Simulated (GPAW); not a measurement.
# Optical response of Cu3Au (Auricupride)

Aim: the dielectric function of Cu3Au (Auricupride), and the optical constants that follow from it.

Calculated with GPAW 26.7.0; DFT, PBE, plane-wave PAW (GPAW data sets), scalar-relativistic, RPA, optical limit.

### 1. Starting point

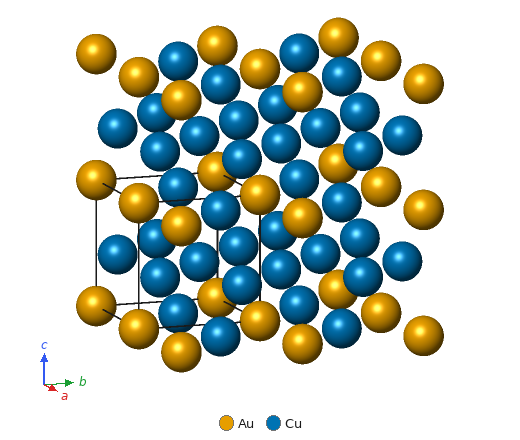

The starting structure, seen slightly off an axis (gold orange, copper blue). 2×2×2 cells are drawn. Some periodic images of atoms are drawn too.

Structure file:

```cif
data_structure
_symmetry_space_group_name_H-M 'Pm-3m'
_symmetry_Int_Tables_number 221
_cell_length_a 3.7400
_cell_length_b 3.7400
_cell_length_c 3.7400
_cell_angle_alpha 90.000
_cell_angle_beta 90.000
_cell_angle_gamma 90.000
_cell_volume 52.31
loop_
_atom_site_label
_atom_site_type_symbol
_atom_site_symmetry_multiplicity
_atom_site_Wyckoff_symbol
_atom_site_fract_x
_atom_site_fract_y
_atom_site_fract_z
_atom_site_occupancy
Au1 Au 1 a 0.00000 0.00000 0.00000 1
Cu1 Cu 3 c 0.50000 0.50000 0.00000 1
```

### 2. Ground state

The self-consistent density comes first; it also tells whether there is a gap, which decides the occupations and the need for a Drude term.

This step: DFT, PBE, plane-wave PAW (GPAW data sets), scalar-relativistic, ground state (GPAW 26.7.0).

gs.py

```python
from ase import Atoms
from ase.dft.bandgap import bandgap
from gpaw import GPAW, PW, FermiDirac

atoms = Atoms(['Au', 'Cu', 'Cu', 'Cu'],
              cell=[[3.740000000000, 0.000000000000, 0.000000000000],
                    [0.000000000000, 3.740000000000, 0.000000000000],
                    [0.000000000000, 0.000000000000, 3.740000000000]],
              scaled_positions=[[0.000000000000, 0.000000000000, 0.000000000000],
                                [0.500000000000, 0.500000000000, 0.000000000000],
                                [0.500000000000, 0.000000000000, 0.500000000000],
                                [0.000000000000, 0.500000000000, 0.500000000000]],
              pbc=[True, True, True])
atoms.calc = GPAW(mode=PW(500), xc='PBE', kpts={'size': (6, 6, 6), 'gamma': True},
                  occupations=FermiDirac(0.05), maxiter=150, txt='gs.txt')
print('energy (eV)', atoms.get_potential_energy())
print('Fermi level (eV)', atoms.calc.get_fermi_level())
print('valence electrons', atoms.calc.get_number_of_electrons())
print('gap (eV)', bandgap(atoms.calc, output=None)[0])
print('direct gap (eV)', bandgap(atoms.calc, direct=True, output=None)[0])
atoms.calc.write('gs.gpw')
```

On the command line:

```sh
$ OMP_NUM_THREADS=1 python gs.py
```

Numbers of over 12 decimals in the logs are rounded to 6 here.

Output:

```text
__  _  _
 | _ |_)|_||  |
 |__||  | ||/\| - 26.7.0

Versions:
  Python: 3.12.14
  ASE:    3.29.0
  Numpy:  2.5.5
  Scipy:  1.18.1
  Libxc:  7.0.0

Input parameters:
  mode=PW(ecut=500.0),
  kpts=MonkhorstPack(size=(6, 6, 6), gamma=True),
  maxiter=150,
  occupations=Occupations(name='fermi-dirac', width=0.05, fixmagmom=False),
  xc=XC(name='PBE')

Diagonalizing LCAO Hamiltonian
Converting LCAO to pw mode
   .--------.
  /|        |
 * |        |
 |Cu        |
 | |        |
 | .-Cu-----.
 |/    Cu  /
 Au-------*

Atoms  # Å, Bohr magnetons
|   | symbol |        x |        y |        z |    initial magnetic moments |
| 0 |     Au | 0.000000 | 0.000000 | 0.000000 | ( 0.0000,  0.0000,  0.0000) |
| 1 |     Cu | 1.870000 | 1.870000 | 0.000000 | ( 0.0000,  0.0000,  0.0000) |
| 2 |     Cu | 1.870000 | 0.000000 | 1.870000 | ( 0.0000,  0.0000,  0.0000) |
| 3 |     Cu | 0.000000 | 1.870000 | 1.870000 | ( 0.0000,  0.0000,  0.0000) |

Unit cell  # Å
| periodic |        x |        y |        z |  lengths |    angles |
|      yes | 3.740000 | 0.000000 | 0.000000 | 3.740000 | 90.000000 |
|      yes | 0.000000 | 3.740000 | 0.000000 | 3.740000 | 90.000000 |
|      yes | 0.000000 | 0.000000 | 3.740000 | 3.740000 | 90.000000 |

Number of symmetries: 48
Symmetry operations  # r_c * U_cc + t_c -> r_c
|    | kind |            matrix            |
|  0 |  E   |  1, 0, 0,  0, 1, 0,  0, 0, 1 |
|  1 |  σ   |  1, 0, 0,  0, 1, 0,  0, 0,-1 |
|  2 |  σ   |  1, 0, 0,  0, 0, 1,  0, 1, 0 |
|  3 |  C4  |  1, 0, 0,  0, 0, 1,  0,-1, 0 |
|  4 |  C4  |  1, 0, 0,  0, 0,-1,  0, 1, 0 |
|  5 |  σ   |  1, 0, 0,  0, 0,-1,  0,-1, 0 |
|  6 |  σ   |  1, 0, 0,  0,-1, 0,  0, 0, 1 |
|  7 |  C2  |  1, 0, 0,  0,-1, 0,  0, 0,-1 |
|  8 |  σ   |  0, 1, 0,  1, 0, 0,  0, 0, 1 |
|  9 |  C2  |  0, 1, 0,  1, 0, 0,  0, 0,-1 |
| 10 |  C3  |  0, 1, 0,  0, 0, 1,  1, 0, 0 |
| 11 |  S6  |  0, 1, 0,  0, 0, 1, -1, 0, 0 |
| 12 |  S6  |  0, 1, 0,  0, 0,-1,  1, 0, 0 |
| 13 |  C3  |  0, 1, 0,  0, 0,-1, -1, 0, 0 |
| 14 |  C4  |  0, 1, 0, -1, 0, 0,  0, 0, 1 |
| 15 |  S4  |  0, 1, 0, -1, 0, 0,  0, 0,-1 |
| 16 |  C3  |  0, 0, 1,  1, 0, 0,  0, 1, 0 |
| 17 |  S6  |  0, 0, 1,  1, 0, 0,  0,-1, 0 |
| 18 |  σ   |  0, 0, 1,  0, 1, 0,  1, 0, 0 |
| 19 |  C4  |  0, 0, 1,  0, 1, 0, -1, 0, 0 |
| 20 |  C2  |  0, 0, 1,  0,-1, 0,  1, 0, 0 |
| 21 |  S4  |  0, 0, 1,  0,-1, 0, -1, 0, 0 |
| 22 |  S6  |  0, 0, 1, -1, 0, 0,  0, 1, 0 |
| 23 |  C3  |  0, 0, 1, -1, 0, 0,  0,-1, 0 |
| 24 |  S6  |  0, 0,-1,  1, 0, 0,  0, 1, 0 |
| 25 |  C3  |  0, 0,-1,  1, 0, 0,  0,-1, 0 |
| 26 |  C4  |  0, 0,-1,  0, 1, 0,  1, 0, 0 |
| 27 |  σ   |  0, 0,-1,  0, 1, 0, -1, 0, 0 |
| 28 |  S4  |  0, 0,-1,  0,-1, 0,  1, 0, 0 |
| 29 |  C2  |  0, 0,-1,  0,-1, 0, -1, 0, 0 |
| 30 |  C3  |  0, 0,-1, -1, 0, 0,  0, 1, 0 |
| 31 |  S6  |  0, 0,-1, -1, 0, 0,  0,-1, 0 |
| 32 |  C4  |  0,-1, 0,  1, 0, 0,  0, 0, 1 |
| 33 |  S4  |  0,-1, 0,  1, 0, 0,  0, 0,-1 |
| 34 |  S6  |  0,-1, 0,  0, 0, 1,  1, 0, 0 |
| 35 |  C3  |  0,-1, 0,  0, 0, 1, -1, 0, 0 |
| 36 |  C3  |  0,-1, 0,  0, 0,-1,  1, 0, 0 |
| 37 |  S6  |  0,-1, 0,  0, 0,-1, -1, 0, 0 |
| 38 |  σ   |  0,-1, 0, -1, 0, 0,  0, 0, 1 |
| 39 |  C2  |  0,-1, 0, -1, 0, 0,  0, 0,-1 |
| 40 |  σ   | -1, 0, 0,  0, 1, 0,  0, 0, 1 |
| 41 |  C2  | -1, 0, 0,  0, 1, 0,  0, 0,-1 |
| 42 |  C2  | -1, 0, 0,  0, 0, 1,  0, 1, 0 |
| 43 |  S4  | -1, 0, 0,  0, 0, 1,  0,-1, 0 |
| 44 |  S4  | -1, 0, 0,  0, 0,-1,  0, 1, 0 |
| 45 |  C2  | -1, 0, 0,  0, 0,-1,  0,-1, 0 |
| 46 |  C2  | -1, 0, 0,  0,-1, 0,  0, 0, 1 |
| 47 |  i   | -1, 0, 0,  0,-1, 0,  0, 0,-1 |

BZ-sampling:
  Number of BZ points: 216
  Number of IBZ points: 20

  Monkhorst-Pack size: [6, 6, 6]
  Monkhorst-Pack shift: [0.083333, 0.083333, 0.083333]

K-points  # in reciprocal-cell coordinates
|     |                                coordinates |     weight |
|   0 | (  0.00000000,   0.00000000,   0.00000000) | 0.00462963 |
|   1 | (  0.16666667,   0.00000000,   0.00000000) | 0.02777778 |
|   2 | (  0.16666667,   0.16666667,   0.00000000) | 0.05555556 |
|   3 | (  0.16666667,   0.16666667,   0.16666667) | 0.03703704 |
|   4 | (  0.33333333,   0.00000000,   0.00000000) | 0.02777778 |
|   5 | (  0.33333333,   0.16666667,   0.00000000) | 0.11111111 |
|   6 | (  0.33333333,   0.16666667,   0.16666667) | 0.11111111 |
|   7 | (  0.33333333,   0.33333333,   0.00000000) | 0.05555556 |
|   8 | (  0.33333333,   0.33333333,   0.16666667) | 0.11111111 |
|   9 | (  0.33333333,   0.33333333,   0.33333333) | 0.03703704 |
| ... |                                            |            |
|  19 | (  0.50000000,   0.50000000,   0.50000000) | 0.00462963 |

Plane wave coefficients: 1357
Cutoff: 500.0 eV

Spin-components: 1 (collinear spins)
Bands:           31
Projectors:      24
Spin-degeneracy: 2
Datatype:        complex128

Parallelization:
  kpt:    1
  domain: 1
  band:   1

Density:
  Valence electrons: 44.0
  Components: 1
  Grid points: [20 20 20]
  Charge: 0.0  # |e|

Potential:
  Grid points: [20 20 20]

species:
  Au:
    name:    Gold
    id:
    Z:       79.0
    valence: 11
    core:    68
    charge:  0.0  # [|e|]
    compensation charges:
      type: gauss
      rc: 0.42  # [Å]
      lmax: 2
    cutoffs:
      filter: 2.33  # [Å]
      core: 2.81  # [Å]
    projectors
    | kind |    occ | energy [eV] | rcut [Å] |
    |   6s |  1.000 |      -5.728 |    1.323 |
    |   6p |  0.000 |      -0.775 |    1.323 |
    |   5d | 10.000 |      -6.891 |    1.323 |
    |    s |        |      21.484 |    1.323 |
    |    p |        |      26.436 |    1.323 |
    |    d |        |      20.321 |    1.323 |

    Using partial waves for Au as LCAO basis

  Cu:
    name:    Copper
    id:
    Z:       29.0
    valence: 11
    core:    18
    charge:  0.0  # [|e|]
    compensation charges:
      type: gauss
      rc: 0.33  # [Å]
      lmax: 2
    cutoffs:
      filter: 2.06  # [Å]
      core: 2.43  # [Å]
    projectors
    | kind |    occ | energy [eV] | rcut [Å] |
    |   4s |  1.000 |      -4.609 |    1.164 |
    |   4p |  0.000 |      -0.698 |    1.164 |
    |   3d | 10.000 |      -5.039 |    1.058 |
    |    s |        |      22.603 |    1.164 |
    |    p |        |      26.513 |    1.164 |
    |    d |        |      22.172 |    1.058 |

    Using partial waves for Cu as LCAO basis

Reference energy: -651662.626633  # eV

eigensolver:
  PPCG
  Converge bands: occupied
  niter=2

density mixing:
  MSR1-Mixer
  Pratt-step length: 0.05
  Maximum mixing coefficient: 0.75
  Old densities: 10
  SVD Regularization: 0.005
  Good broyden scale: 1.0
  Trust region scale: 1.0
  Backstep threshold: 4.0
  History deletion threshold: 6.0
  Fourier metric: weight=20.0, sigma=0.015

occupation numbers:
  Fermi-Dirac:
    width: 0.0500  # eV

poisson solver:
  ecut: 4000.0  # eV

xc functional:
  name: PBE with 2 nearest neighbor stencil

convergence criteria:
- Maximum [total energy] change in last 3 cyles: 0.0005 eV / valence electron
- Maximum integral of absolute [dens]ity change: 0.0001 electrons / valence electron
- Maximum integral of absolute [eigenst]ate change: 4e-08 eV^2 / valence electron
maximum number of iterations: 150

SCF iterations
|iter     |      energy | eigst |  dens |
|iter:   1||  -17.065800 | +0.10 |       |
|iter:   2||  -16.111652 | -2.10 | -0.95 |
|iter:   3||  -14.375247 | -1.31 | -1.04 |
|iter:   4||  -14.282353 | -2.66 | -1.63 |
|iter:   5||  -14.264945 | -4.04 | -2.03 |
|iter:   6||  -14.258290 | -3.84 | -2.26 |
|iter:   7||  -14.258252c| -5.54 | -3.09 |
|iter:   8||  -14.258273c| -5.86 | -3.41 |
|iter:   9||  -14.258272c| -7.73c| -4.26c|

Converged in 9 steps
SCF loop duration: 9.604 s (1.067 s/step)
Energy contributions relative to reference atoms: (reference = -651662.626633)

Energy contributions:
  Kinetic:         -39.181423
  Coulomb:          30.445054
  Zero:              0.413121
  External:          0.000000
  Xc:               -5.929941
  Entropy:          -0.010165
  Spinorbit:         0.000000
  ----------------------------
  Free energy:     -14.263354
  Extrapolated:    -14.258272

dipole moment: (-21.096957, -21.096957, -21.096957)  # |e|*Ang

Fermi level: 8.922
Eigenvalues  # (at kpt = [0.000, 0.000, 0.000])
| band index |      eig [eV] | occ [0-2] |
|          0 |        -0.866 |     2.000 |
|        ... |               |           |
|         13 |         7.206 |     2.000 |
|         14 |         7.206 |     2.000 |
|         15 |         7.330 |     2.000 |
|         16 |         7.330 |     2.000 |
|         17 |         7.330 |     2.000 |
|         18 |         7.458 |     2.000 |
|         19 |         7.458 |     2.000 |
|         20 |         7.458 |     2.000 |
|         21 |        10.098 |     0.000 |
|         22 |        10.098 |     0.000 |
|         23 |        10.098 |     0.000 |
|         24 |        14.920 |     0.000 |
|         25 |        16.431 |     0.000 |
|         26 |        16.431 |     0.000 |
|         27 |        20.151 |     0.000 |
|         28 |        20.151 |     0.000 |
|        ... |               |           |
|         30 |        21.869 |     0.000 |

No gap
No difference between direct/indirect transitions

--- standard output ---
energy (eV) -14.258272
Fermi level (eV) 8.921672
valence electrons 44.0
gap (eV) 0.0
direct gap (eV) 0.0
```

The job ended after 12 s (1 thread of Arm Neoverse V2, shared host; peak memory 0.16 GiB).

Read-outs, printed or worked out from the files:

| Item | Value |
| --- | --- |
| energy | -14.26 eV |
| Fermi energy | 8.922 eV |
| electrons | 44 |

There are states at the Fermi level within the smearing, so the occupations stay smeared and the carriers get a Drude term.

### 3. Bands for the response

The response needs many more empty bands than the density does.

This step: DFT, PBE, plane-wave PAW (GPAW data sets), scalar-relativistic, bands at fixed density (GPAW 26.7.0).

nscf.py

```python
from ase.dft.bandgap import bandgap
from gpaw import GPAW, FermiDirac

calc = GPAW('gs.gpw').fixed_density(kpts={'size': (12, 12, 12), 'gamma': True}, nbands=68, convergence={'bands': 62},
                                    occupations=FermiDirac(0.05), txt='nscf.txt')
print('gap (eV)', bandgap(calc, output=None)[0])
print('direct gap (eV)', bandgap(calc, direct=True, output=None)[0])
print('top band over the Fermi level (eV)', min(calc.get_eigenvalues(kpt=k)[61] for k in range(len(calc.get_ibz_k_points()))) - calc.get_fermi_level())
calc.write('full.gpw', mode='all')
```

On the command line:

```sh
$ OMP_NUM_THREADS=1 python nscf.py
```

Output:

```text
Diagonalizing LCAO Hamiltonian
Converting LCAO to pw mode
convergence criteria:
- Maximum integral of absolute [eigenst]ate change: 4e-08 eV^2 / valence electron
maximum number of iterations: 150

SCF iterations
|iter     |      energy | eigst |  dens |
|iter:   1||             | +3.25 |       |
|iter:   2||             | +1.97 |       |
|iter:   3||             | +0.72 |       |
|iter:   4||             | -0.30 |       |
|iter:   5||             | -1.10 |       |
|iter:   6||             | -1.80 |       |
|iter:   7||             | -2.46 |       |
|iter:   8||             | -3.12 |       |
|iter:   9||             | -3.79 |       |
|iter:  10||             | -4.44 |       |
|iter:  11||             | -5.09 |       |
|iter:  12||             | -5.74 |       |
|iter:  13||             | -6.36 |       |
|iter:  14||             | -6.88 |       |
|iter:  15||             | -7.25 |       |
|iter:  16||             | -7.55c|       |
SCF steps: 16
  __  _  _
 | _ |_)|_||  |
 |__||  | ||/\| - 26.7.0

Versions:
  Python: 3.12.14
  ASE:    3.29.0
  Numpy:  2.5.5
  Scipy:  1.18.1
  Libxc:  7.0.0

Input parameters:
  mode=PW(ecut=500.0),
  convergence={'bands': 62},
  gpts=array([20, 20, 20]),
  kpts=MonkhorstPack(size=(12, 12, 12), gamma=True),
  maxiter=150,
  nbands=68,
  occupations=Occupations(name='fermi-dirac', width=0.05, fixmagmom=False),
  parallel={},
  xc=XC(name='PBE')

--- standard output ---
gap (eV) 0.0
direct gap (eV) 0.0
top band over the Fermi level (eV) 39.745606
```

It took 2.3 min on 1 thread; peak memory 0.31 GiB.

(Continued in part 2 of 2.)

[Machine, clock and banner lines and Python warnings are left out of the logs.]

[Logs are printed without paths, hosts, clocks, repeated set-up lines and the standing remarks that a program may print on its own settings, such as how far it seeks lower states.]

[Hosts, paths, dates, database ids (printed as entryN), source tags and the programs' standing remarks are cut or masked in the printed files.]
